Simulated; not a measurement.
# The (110) face of MoSi2 (12-atom slab): surface electronic structure, part 2 of 4

Aim: the bands that angle-resolved photoemission would see on the (110) face of MoSi2 (12-atom slab), and the vacuum level.

DFT, PBE, plane-wave PAW, default files, scalar-relativistic.

So far. Step 2 (The crystal that the slab is cut from): The DOS rests on a finite mesh, so a small value at the Fermi level is uncertain. At the Fermi level the DOS is 0.26 states/eV a cell, and on the broadened curves Mo 4d holds 67 % of the total there.

## (3) Relaxation

System of this step: Si2Mo. The cell holds 12 atoms: 4 Mo and 8 Si. Its edges and angles: a = 4.535 Å, b = 4.525 Å, c = 22.788 Å, α = 90.0°, β = 90.0°, γ = 119.9°. It derives from Si2Mo. How the cell was made: stoichiometric; both faces alike. Regions: L1, 3 atoms (2 Si and 1 Mo); L2, 3 atoms (1 Mo and 2 Si); L3, 3 atoms (1 Mo and 2 Si); rest, 3 atoms (1 Mo and 2 Si). Vacuum lies along c.

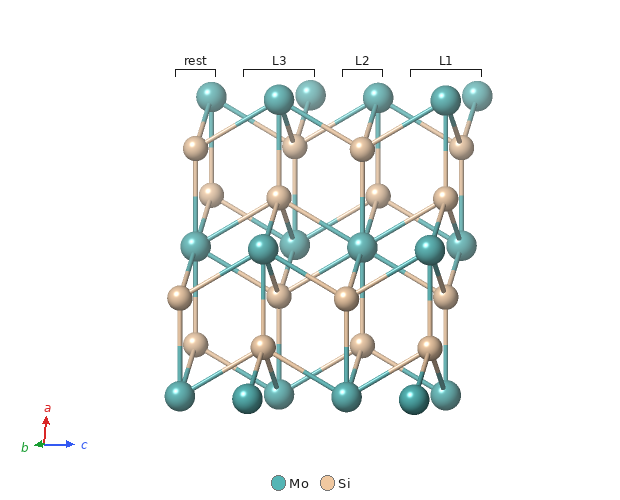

The cell of this step (molybdenum teal, silicon light orange). 2×1×1 cells are drawn. Some periodic images of atoms are drawn too.

Levels and vacuum steps follow bond lengths, so the atoms are relaxed first. 6 atoms are held to stand for the bulk.

File input.yaml:

```yaml
crystal:
  lattice:
    - [4.5352872291, 0.0, 0.0]
    - [-2.2578503814, 3.9220035256, 0.0]
    - [0.0, 0.0, 22.7882250994]
  atoms:
    - { symbol: Mo, position: [1.0, 1.0, 0.648941505] }
    - { symbol: Si, position: [0.334, 0.667, 0.648941505] }
    - { symbol: Si, position: [0.666, 0.333, 0.648941505] }
    - { symbol: Mo, position: [1.0, 0.5, 0.549647168] }
    - { symbol: Si, position: [0.334, 0.167, 0.549647168] }
    - { symbol: Si, position: [0.666, 0.833, 0.549647168] }
    - { symbol: Mo, position: [1.0, 1.0, 0.450352832] }
    - { symbol: Si, position: [0.334, 0.667, 0.450352832] }
    - { symbol: Si, position: [0.666, 0.333, 0.450352832] }
    - { symbol: Mo, position: [1.0, 0.5, 0.351058495] }
    - { symbol: Si, position: [0.334, 0.167, 0.351058495] }
    - { symbol: Si, position: [0.666, 0.833, 0.351058495] }
kpoints:
  mp_grid: { grid: [8, 8, 1] }
scf:
  occupations: { method: fermi_dirac, width: 0.05 }
  n_extra_bands: 11
hamiltonian:
  xc: pbe
  pseudopotentials: { kind: paw }
output:
  forces: true
  write_potential: true
  volumetric_format: []
relax:
  f_tol: 0.03
  max_steps: 45
  constraints: [{ sites: [3, 4, 5, 6, 7, 8] }]
```

Started as:

```sh
> dft run input.yaml --threads 4 --pin off --max-ram 14336MiB --backend cpu --events-out ev --progress --plain --runs-dir out
```

Numbers of over 12 decimals in the logs are rounded to 6 here.

What it wrote:

```text
[...]
Crystal: 12 atoms, lattice volume = 405.344 Å³
Basis set: ecut = 420 eV, 7927 PW (Γ), exchange–correlation on 64×64×320 points (8 copies of the dense FFT grid, shifted against one another)
Bands: 55, of which v1, the nominal top of the filled ones, is band 44 counted from 1 (43 counted from 0)
Symmetry: 8 space group operations
[...]
k-points: 21 of 64
[...]
SCF iter   1: F=—  HF=-24911.668431 eV  |F-HF|=—  |Δ(HF+E_count)|=         —  Δρ=5.66e-3  dr2=1.01e0  ethr=1.77e-3  ⟨swp⟩=11.2  Hψ=6726  notcnv=0  defer=10
[...]
SCF iter   7: F=-24911.568305 eV  HF=-24911.568304 eV  |F-HF|=1.20e-6  |Δ(HF+E_count)|=   2.38e-6  Δρ=1.81e-5  dr2=1.86e-6  ethr=2.56e-8  ⟨swp⟩=14.3  Hψ=12059  notcnv=0
SCF 1 converged in 7 iterations: F = -24911.568305 eV  dr2 = 1.86e-6
  Residual-converged pass: ⟨swp⟩=1.1  Hψ=1241  notcnv=0  max |occ|·‖R‖ = 7.1e-9 eV (tolerance 1.0e-8 eV)  dr2=1.86e-6  dr2_onsite=2.58e-8  max |Δocc| = 2.0e-10
[...]
relax step   1: F+E_penalty+E_count = -24911.56830480 eV  Δ(F+E_penalty+E_count) = +0.000e0 eV  max|allowed force component| = 1.277e0 eV/Å  Δτ_max = 0.0000 Å  (7 SCF iters, dr2 threshold 2.25e-5 eV, accepted)
[...]
iter 1 solved again at ethr=5.65e-4 eV; its pass at ethr=3.10e-3 eV (dr2=4.97e-1 eV) is discarded
[...]
SCF iter   6: F=-24911.608395 eV  HF=-24911.608384 eV  |F-HF|=1.06e-5  |Δ(HF+E_count)|=   4.89e-5  Δρ=5.01e-5  dr2=2.18e-5  ethr=1.14e-7  ⟨swp⟩=13.2  Hψ=12443  notcnv=0
SCF 2 converged in 6 iterations: F = -24911.608395 eV  dr2 = 2.18e-5
[...]
relax step   2: F+E_penalty+E_count = -24911.60839500 eV  Δ(F+E_penalty+E_count) = -4.009e-2 eV  max|allowed force component| = 1.216e0 eV/Å  Δτ_max = 0.1683 Å  (6 SCF iters, dr2 threshold 1.00e-4 eV, accepted)
SCF iter   1: F=—  HF=-24911.714022 eV  |F-HF|=—  |Δ(HF+E_count)|=         —  Δρ=3.29e-3  dr2=5.50e-2  ethr=8.20e-4  ⟨swp⟩=4.8  Hψ=2628  notcnv=0  defer=38
[...]
SCF iter   5: F=-24911.704066 eV  HF=-24911.704075 eV  |F-HF|=9.69e-6  |Δ(HF+E_count)|=   9.28e-6  Δρ=5.04e-5  dr2=2.56e-5  ethr=1.05e-7  ⟨swp⟩=13.0  Hψ=12392  notcnv=0
SCF 3 converged in 5 iterations: F = -24911.704066 eV  dr2 = 2.56e-5
relax step   3: F+E_penalty+E_count = -24911.70406559 eV  Δ(F+E_penalty+E_count) = -9.567e-2 eV  max|allowed force component| = 1.994e-1 eV/Å  Δτ_max = 0.0658 Å  (5 SCF iters, dr2 threshold 9.25e-5 eV, accepted)
[...]
relax step   4: F+E_penalty+E_count = -24911.70922495 eV  Δ(F+E_penalty+E_count) = -5.159e-3 eV  max|allowed force component| = 3.062e-2 eV/Å  Δτ_max = 0.0143 Å  (5 SCF iters, dr2 threshold 2.48e-6 eV, accepted)
SCF iter   1: F=—  HF=-24911.709264 eV  |F-HF|=—  |Δ(HF+E_count)|=         —  Δρ=1.74e-4  dr2=2.03e-4  ethr=3.38e-6  ⟨swp⟩=2.0  Hψ=2092  notcnv=0  defer=33
[...]
SCF iter   5: F=-24911.709484 eV  HF=-24911.709484 eV  |F-HF|=5.11e-8  |Δ(HF+E_count)|=   3.14e-8  Δρ=3.26e-6  dr2=7.38e-8  ethr=1.14e-10  ⟨swp⟩=10.9  Hψ=10261  notcnv=0
SCF 5 converged in 5 iterations: F = -24911.709484 eV  dr2 = 7.38e-8
relax step   5: F+E_penalty+E_count = -24911.70948398 eV  Δ(F+E_penalty+E_count) = -2.590e-4 eV  max|allowed force component| = 2.589e-3 eV/Å  Δτ_max = 0.0037 Å  (5 SCF iters, accepted)
NSCF: frozen V_eff on 21 k-points
the band table was solved once a step of the walk had ended and its energy, with any forces and stress, was formed, with the checks that follow a solve (7245 applications of the Hamiltonian). They found nothing against the state; the energy, forces and stress were not computed again (output.eigenvalues in the input reference)
WARN: The input density's exchange-correlation potential varies sharply where the density is thin. Do not read a vacuum level from v_tot or v_xc, or from such a field of the output density. On a cell that repeats whose density bears no net charge and no dipole along the vacuum's axis use v_es (v_loc + v_h of the components); under efield.dipole_correction with no amplitude use v_es + v_field, which holds any external [...]
SCF converged after 5 iterations
Free energy (F): -24911.709484 eV
[...]
Internal energy: -24911.669831 eV  (E = F + TS)
E sigma→0 (E₀):  -24911.689657 eV
Entropy (-TS):   -0.039653 eV (-3.304 meV/atom)
Fermi energy:    3.765585 eV
[...]
--- Forces (eV/Å), atoms counted from 1 ---
  atom   1  Mo    -0.00000000     0.00000000    -0.00077259
  atom   2  Si     0.00258862     0.00149024    -0.00070366
  atom   3  Si    -0.00258862    -0.00149024    -0.00070366
  atom   4  Mo    -0.00000000    -0.00000000    -0.35698764
  atom   5  Si    -0.24756648    -0.14252106     0.33073125
  atom   6  Si     0.24756648     0.14252106     0.33073125
  atom   7  Mo    -0.00000000     0.00000000     0.35698764
  atom   8  Si    -0.24756648    -0.14252106    -0.33073125
  atom   9  Si     0.24756648     0.14252106    -0.33073125
  atom  10  Mo    -0.00000000    -0.00000000     0.00077259
  atom  11  Si     0.00258862     0.00149024     0.00070366
  atom  12  Si    -0.00258862    -0.00149024     0.00070366
  max |Σ_I F_I| component: 8.03e-17 eV/Å
--- Band table (eV; the first three rows and the last of 21) ---
  k-point 0: bands = [... 40 lower, 2.9298, 4.0152, 4.1644, 4.2057, 4.2678, 4.3060, 4.4838, 4.5290, ... 7 higher]
  k-point 1: bands = [... 40 lower, 2.9874, 3.6359, 3.8514, 4.0250, 4.0492, 4.0988, 4.2096, 4.3600, ... 7 higher]
  k-point 2: bands = [... 40 lower, 2.7215, 2.8892, 3.4947, 3.5703, 3.7155, 3.9467, 4.3832, 4.6713, ... 7 higher]
  k-point 20: bands = [... 40 lower, 3.2187, 3.2424, 3.2912, 3.5405, 3.6020, 4.0366, 4.5844, 4.9968, ... 7 higher]
--- Relaxed structure (5 steps of the walk, 5 accepted, 0 SCFs on fresh bases) ---
  F+E_penalty+E_count = -24911.70948398 eV   max|allowed force component| = 2.589e-3 eV/Å
  atoms:
    - { symbol: Mo, position: [1.0, 1.000000, 0.645010] }
    - { symbol: Si, position: [0.325507, 0.662754, 0.649564] }
    - { symbol: Si, position: [0.674493, 0.337246, 0.649564] }
    - { symbol: Mo, position: [1.0, 0.500000, 0.549647168] }
    - { symbol: Si, position: [0.334, 0.167000, 0.549647168] }
    - { symbol: Si, position: [0.666, 0.833000, 0.549647168] }
    - { symbol: Mo, position: [1.0, 1.000000, 0.450353] }
    - { symbol: Si, position: [0.334, 0.667000, 0.450353] }
    - { symbol: Si, position: [0.666, 0.333000, 0.450353] }
    - { symbol: Mo, position: [1.0, 0.500000, 0.354990] }
    - { symbol: Si, position: [0.325507, 0.162754, 0.350436] }
    - { symbol: Si, position: [0.674493, 0.837246, 0.350436] }
```

Wall time 70 s (4 threads of Intel Xeon at 2.50GHz (Skylake/Cascade Lake), shared host); peak memory 1.1 GiB.

Step by step:

| step | energy less that of the first step (eV) | largest force component (eV/Å) |
| --- | --- | --- |
| 1 | 0.0000 | 1.2772 |
| 2 | -0.0401 | 1.2164 |
| 3 | -0.1358 | 0.1994 |
| 4 | -0.1409 | 0.0306 |
| 5 | -0.1412 | 0.0026 |

Forces are held to the 8 operations that the run works with; a distortion that breaks them can't arise in this run.

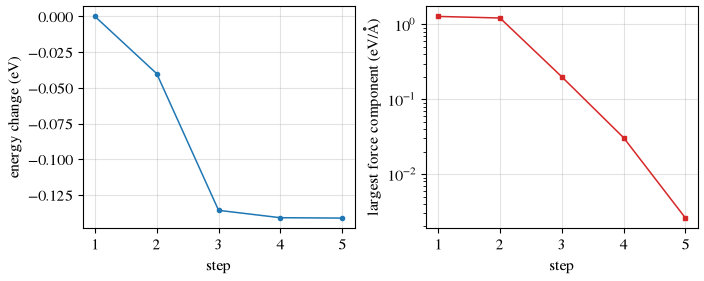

Energy and largest force along the relaxation.

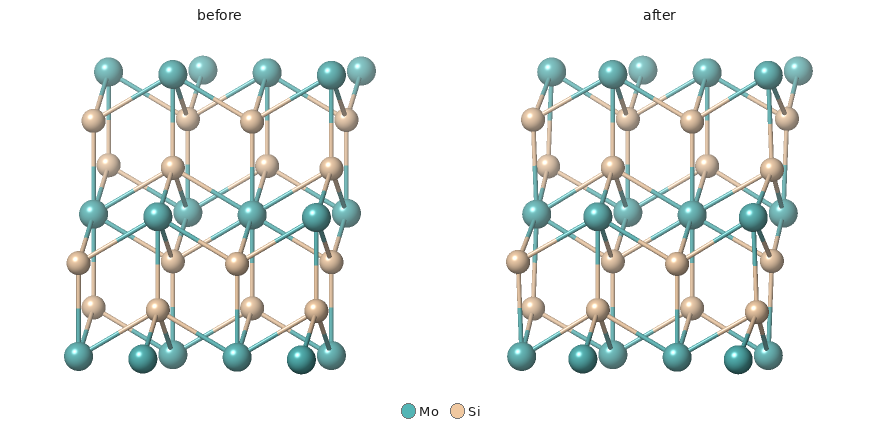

The structure before and after the relaxation, drawn at the same scale.

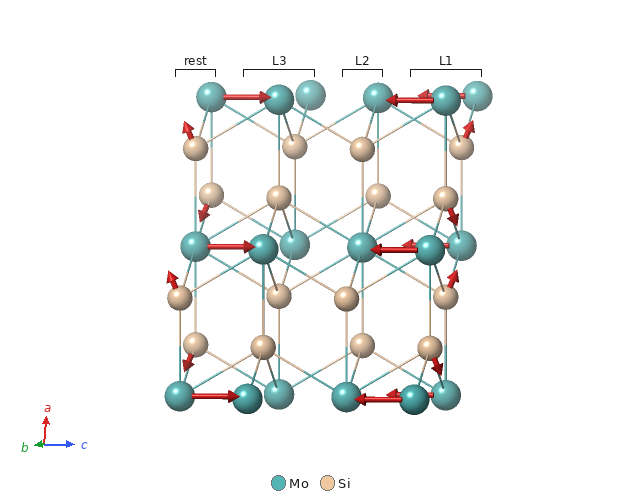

Displacements in the relaxation, exaggerated; the longest in the cell stands for 0.09 Å. 2×1×1 cells are drawn. Some periodic images of atoms are drawn too.

The atoms that moved most (Å):

| atom | dx | dy | dz | length |
| --- | --- | --- | --- | --- |
| Mo10 | 0.000 | 0.000 | 0.090 | 0.090 |
| Mo1 | 0.000 | 0.000 | -0.090 | 0.090 |
| Si2 | -0.029 | -0.017 | 0.014 | 0.036 |
| Si3 | 0.029 | 0.017 | 0.014 | 0.036 |
| Si11 | -0.029 | -0.017 | -0.014 | 0.036 |
| Si12 | 0.029 | 0.017 | -0.014 | 0.036 |

This step gave:

```
free energy               : -24911.7095 eV
energy at zero smearing   : -24911.6897 eV
smearing term TS          : 0.03965 eV
Fermi energy              : 3.766 eV
symmetry operations       : 8
work function, upper face : 4.203 eV
work function, lower face : 4.203 eV
```

The relaxation ends 12 meV an atom lower, with a largest force component of 0.0026 eV/Å on the free atoms.

## (4) Bands by layer

This is the main run. States are solved along the surface zone's path and weighed by where they lie along the normal, since photoemission sees the top layers.

File input.yaml:

```yaml
crystal:
  lattice:
    - [4.5352872291, 0.0, 0.0]
    - [-2.2578503814, 3.9220035256, 0.0]
    - [0.0, 0.0, 22.7882250994]
  atoms:
    - { symbol: Mo, position: [1.0, 1.0, 0.6450099878] }
    - { symbol: Si, position: [0.3255074319, 0.6627537159, 0.649564051] }
    - { symbol: Si, position: [0.6744925681, 0.3372462841, 0.649564051] }
    - { symbol: Mo, position: [1.0, 0.5, 0.549647168] }
    - { symbol: Si, position: [0.334, 0.167, 0.549647168] }
    - { symbol: Si, position: [0.666, 0.833, 0.549647168] }
    - { symbol: Mo, position: [1.0, 1.0, 0.450352832] }
    - { symbol: Si, position: [0.334, 0.667, 0.450352832] }
    - { symbol: Si, position: [0.666, 0.333, 0.450352832] }
    - { symbol: Mo, position: [1.0, 0.5, 0.3549900122] }
    - { symbol: Si, position: [0.3255074319, 0.1627537159, 0.350435949] }
    - { symbol: Si, position: [0.6744925681, 0.8372462841, 0.350435949] }
kpoints:
  mp_grid: { grid: [10, 10, 1] }
scf:
  occupations: { method: fermi_dirac, width: 0.05 }
  n_extra_bands: 11
hamiltonian:
  xc: pbe
  pseudopotentials: { kind: paw }
output:
  forces: true
  write_potential: true
  volumetric_format: []
  dos:
    projected: true
    de: 0.05
    e_range: [-30, 12]
    method: { smearing: { sigma: 0.15, scheme: gaussian } }
  eigenstates:
    kpoints:
      - [0.5, 0.0, 0.0]
      - [0.4375, 0.0, 0.0]
      - [0.375, 0.0, 0.0]
      - [0.3125, 0.0, 0.0]
      - [0.25, 0.0, 0.0]
      - [0.1875, 0.0, 0.0]
      # [... 22 more points ...]
      - [0.07142857, 0.07142857, 0.0]
      - [0.03571429, 0.03571429, 0.0]
    e_range: [-8.0, 4.0]
    unfold:
      supercell_matrix: [[1, 0, 0], [0, 1, 0], [0, 0, 1]]
      layers:
        axis: 3
        edges: [0.174906, 0.425504, 0.574496, 0.575068, 0.825093]
```

What it wrote:

```text
[...]
Crystal: 12 atoms, lattice volume = 405.344 Å³
Basis set: ecut = 420 eV, 7927 PW (Γ), exchange–correlation on 64×64×320 points (8 copies of the dense FFT grid, shifted against one another)
Bands: 55, of which v1, the nominal top of the filled ones, is band 44 counted from 1 (43 counted from 0)
Symmetry: 8 space group operations
[...]
k-points: 31 of 100
[...]
SCF iter   1: F=—  HF=-24911.835800 eV  |F-HF|=—  |Δ(HF+E_count)|=         —  Δρ=6.38e-3  dr2=1.40e0  ethr=1.77e-3  ⟨swp⟩=10.9  Hψ=9944  notcnv=0  defer=17
[...]
SCF iter  10: F=-24911.706059 eV  HF=-24911.706059 eV  |F-HF|=3.87e-9  |Δ(HF+E_count)|=   3.09e-8  Δρ=1.15e-6  dr2=9.32e-9  ethr=1.14e-10  ⟨swp⟩=25.3  Hψ=15813  notcnv=0
SCF 1 converged in 10 iterations: F = -24911.706059 eV  dr2 = 9.32e-9
[...]
SCF converged after 10 iterations
Free energy (F): -24911.706059 eV
[...]
Internal energy: -24911.663186 eV  (E = F + TS)
E sigma→0 (E₀):  -24911.684623 eV
Entropy (-TS):   -0.042873 eV (-3.573 meV/atom)
Fermi energy:    3.779421 eV
[...]
--- Forces (eV/Å), atoms counted from 1 ---
  atom   1  Mo     0.00000000     0.00000000     0.01228311
  atom   2  Si     0.03126903     0.01800121    -0.00274812
  atom   3  Si    -0.03126903    -0.01800121    -0.00274812
  atom   4  Mo    -0.00000000     0.00000000    -0.36335927
  atom   5  Si    -0.24244156    -0.13957070     0.32914772
  atom   6  Si     0.24244156     0.13957070     0.32914772
  atom   7  Mo    -0.00000000    -0.00000000     0.36335927
  atom   8  Si    -0.24244156    -0.13957070    -0.32914772
  atom   9  Si     0.24244156     0.13957070    -0.32914772
  atom  10  Mo    -0.00000000    -0.00000000    -0.01228311
  atom  11  Si     0.03126903     0.01800121     0.00274812
  atom  12  Si    -0.03126903    -0.01800121     0.00274812
  max |Σ_I F_I| component: 8.76e-17 eV/Å
--- Band table (eV; the first three rows and the last of 31) ---
  k-point 0: bands = [... 40 lower, 2.9285, 4.0144, 4.1598, 4.2044, 4.2672, 4.3016, 4.4846, 4.5300, ... 7 higher]
  k-point 1: bands = [... 40 lower, 2.9762, 3.7881, 3.9430, 4.0502, 4.1123, 4.1658, 4.3115, 4.3783, ... 7 higher]
  k-point 2: bands = [... 40 lower, 2.8831, 3.1477, 3.6307, 3.7483, 3.8451, 3.9407, 4.1580, 4.4508, ... 7 higher]
  k-point 30: bands = [... 40 lower, 3.2158, 3.2404, 3.2919, 3.5420, 3.6031, 4.0369, 4.5828, 4.9959, ... 7 higher]
```

Elapsed: 52 s, on 4 threads; peak memory 1.3 GiB.

This step gave:

* free energy: -24911.7061 eV
* energy at zero smearing: -24911.6846 eV
* smearing term TS: 0.04287 eV
* Fermi energy: 3.779 eV
* share of occupied states in no projected shell: 0.0155 of the occupied states in the window
* DOS at the Fermi level: 5.216 states/eV/cell
* work function, upper face: 4.190 eV
* work function, lower face: 4.190 eV

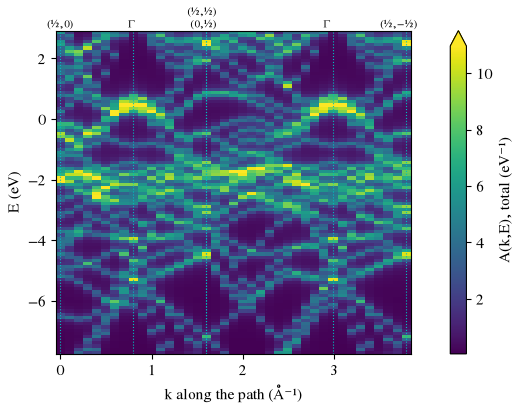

A(k,E), total over k along the path and E. Zero: Fermi level.

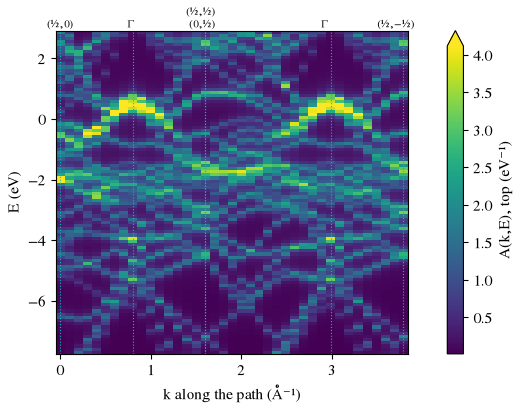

A(k,E), top over k along the path and E. Zero: Fermi level.

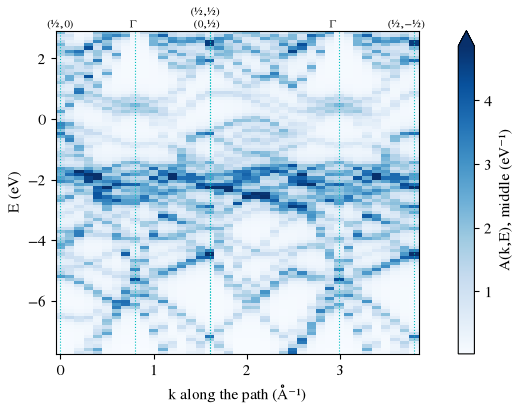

A(k,E), middle over k along the path and E. Zero: Fermi level.

Peaks of A(k,E) at the labelled points: for each region the eleven nearest the zero at most, each over 6 % of that point's highest, and the highest may be left out; weight and spread sum the levels within three half widths or 0.3 eV, so near peaks share levels. Peaks of the spectral function, the first 40 of 153 rows:

| point | weight on | E (eV) | A (1/eV) | weight near the peak | rms spread of levels (eV) |
| --- | --- | --- | --- | --- | --- |
| (½,0) | total | -1.8 | 7.343 | 6 | 0.15 |
| (½,0) | total | -1.66 | 6.171 | 3 | 0.12 |
| (½,0) | total | -1.26 | 5.427 | 2 | 0.081 |
| (½,0) | total | -1.1 | 5.412 | 2 | 0.081 |
| (½,0) | total | -0.54 | 11.19 | 3 | 0.032 |
| (½,0) | total | -0.22 | 7.936 | 3 | 0.135 |
| (½,0) | total | 0.26 | 4.56 | 1 | 0 |
| (½,0) | total | 0.8 | 4.451 | 1 | 0 |
| (½,0) | total | 1.22 | 4.615 | 1 | 0 |
| (½,0) | total | 1.54 | 4.957 | 2 | 0.102 |
| (½,0) | total | 1.74 | 4.929 | 2 | 0.102 |
| (½,0) | top | -2 | 4.938 | 1.798 | 0.091 |
| (½,0) | top | -1.24 | 1.838 | 0.72 | 0.081 |
| (½,0) | top | -1.1 | 2.004 | 0.72 | 0.081 |
| (½,0) | top | -0.54 | 3.918 | 1.026 | 0.028 |
| (½,0) | top | -0.2 | 2.075 | 0.718 | 0.133 |
| (½,0) | top | 0.26 | 0.952 | 0.196 | 0 |
| (½,0) | top | 0.8 | 1.385 | 0.315 | 0 |
| (½,0) | top | 1.22 | 1.305 | 0.279 | 0 |
| (½,0) | top | 1.54 | 1.504 | 0.646 | 0.102 |
| (½,0) | top | 1.74 | 1.661 | 0.646 | 0.102 |
| (½,0) | top | 2.18 | 1.34 | 0.532 | 0.119 |
| (½,0) | middle | -1.78 | 2.739 | 1.547 | 0.149 |
| (½,0) | middle | -1.66 | 2.797 | 1.093 | 0.103 |
| (½,0) | middle | -1.26 | 1.748 | 0.556 | 0.08 |
| (½,0) | middle | -1.1 | 1.399 | 0.556 | 0.08 |
| (½,0) | middle | -0.5 | 3.628 | 1.531 | 0.137 |
| (½,0) | middle | -0.22 | 3.837 | 1.552 | 0.135 |
| (½,0) | middle | 0.26 | 2.639 | 0.605 | 0 |
| (½,0) | middle | 0.8 | 1.669 | 0.368 | 0 |
| (½,0) | middle | 1.22 | 1.992 | 0.44 | 0 |
| (½,0) | middle | 1.54 | 1.937 | 0.702 | 0.101 |
| (½,0) | middle | 1.74 | 1.594 | 0.702 | 0.101 |
| Γ | total | -3.34 | 4.43 | 1 | 0 |
| Γ | total | -2.8 | 5.263 | 2 | 0.084 |
| Γ | total | -2.64 | 5.614 | 3 | 0.161 |
| Γ | total | -2.4 | 5.616 | 4 | 0.197 |
| Γ | total | -2.16 | 8.907 | 3 | 0.117 |
| Γ | total | -1.8 | 7.75 | 2 | 0.03 |
| Γ | total | -1.44 | 4.65 | 1 | 0 |

[end of part 2 of 4]

[Logs are printed without paths, hosts, clocks, repeated set-up lines and the standing remarks that a program may print on its own settings, such as how far it seeks lower states.]

[Hosts, paths, dates, database ids (printed as entryN), source tags and the programs' standing remarks are cut or masked in the printed files.]

[Maps of the electrostatic potential energy from the program leave out the sawtooth potential of an applied field or a dipole correction, so their vacuum need not be flat; work functions include it.]
